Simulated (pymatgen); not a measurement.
# X-ray and neutron powder patterns of GaSb

GaSb in the cubic space group F4̄3m, with a = 6.118 Å. The two patterns below are simulations from the same structure, for Cu Kα radiation (1.5418 Å) and neutrons of 1.225 Å (without magnetic scattering). The axis Q = 4π sin θ/λ doesn’t depend on the wavelength, so lines of the same planes stand at the same place.

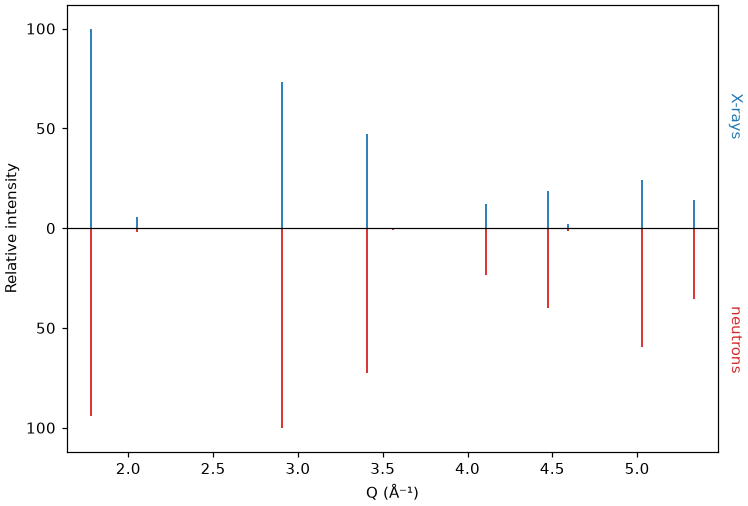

In the range that both cover, (111) (d = 3.532 Å) is the strongest line with X-rays and (220) (d = 2.163 Å) with neutrons. (422) goes from 24 % with X-rays to 60 % with neutrons. X-rays scatter from electrons, so Sb with 51 of them outweighs Ga with 31, and the atoms' scattering falls off towards high Q. Neutrons scatter from nuclei, without such a fall-off, and with scattering lengths that have nothing to do with the number of electrons: 5.6 fm for Sb and 7.3 fm for Ga. The X-ray pattern was computed with the atoms at rest, the neutron pattern with B factors of 0.9 to 1.1 Å². Both patterns are scaled to their strongest line in the range shown; lines under about 2 % are missing.

Wall times of the underlying runs (pymatgen, GaSb), all on 1 thread of Arm Neoverse N1, shared host:

| run | wall time |
| --- | --- |
| X-ray powder pattern | 2.1 s |
| neutron powder pattern | 2 s |
